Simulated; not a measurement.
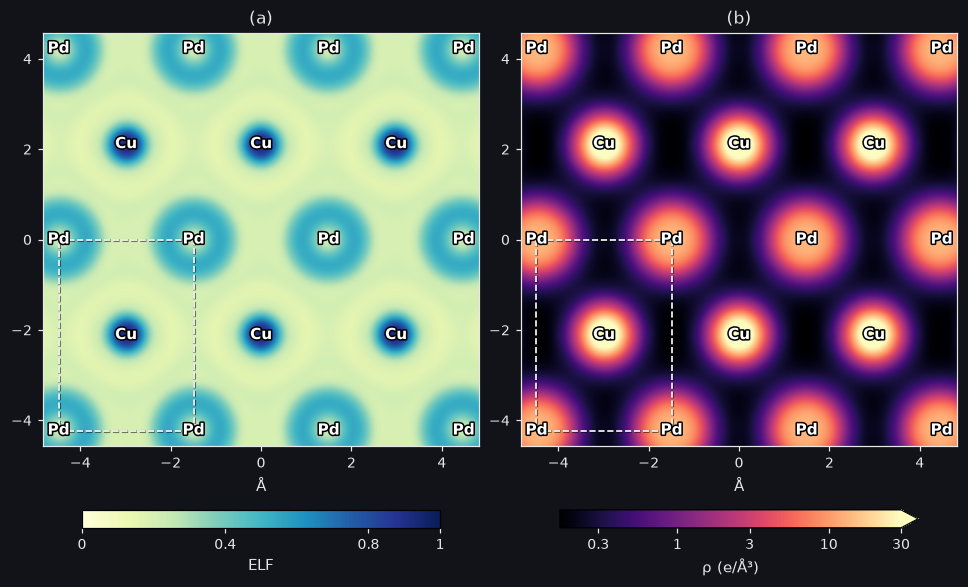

Figure 1: CuPd. (a) electron localisation function; (b) valence pseudo-density on the (101) plane of the conventional cell.

Space group Pm-3m; computed pressure about −10 GPa in this cell.

Level of theory: Kohn-Sham DFT of a periodic cell, LDA, built-in PAW.

```
Pd Cu
1.0
     2.98800    0.00000    0.00000
     0.00000    2.98800    0.00000
     0.00000    0.00000    2.98800
Pd Cu
1 1
Direct
  0.50000 0.50000 0.50000
  0.00000 0.00000 0.00000
```

Question: What does the map show?

Answer: The plane passes through Pd and Cu nuclei.
Cu–Pd (2.59 Å): ρ at the midpoint is about 0.32 e/Å³; the ELF is about 0.20 at the midpoint; no localised pair shows between them.
Between the atoms the lowest density in this plane is 0.17 e/Å³.
The features right at Pd and Cu lie inside the PAW spheres, where the map follows smoothed inner orbitals and isn't to be read closely.

A run of the LDA single point behind this (2 atoms in its input) took 6.3 s of wall time on 2 threads of Intel Xeon at 2.5 GHz (Skylake/Cascade Lake), with a peak memory of 0.32 GiB. The host was shared with other jobs. The program was a development build.
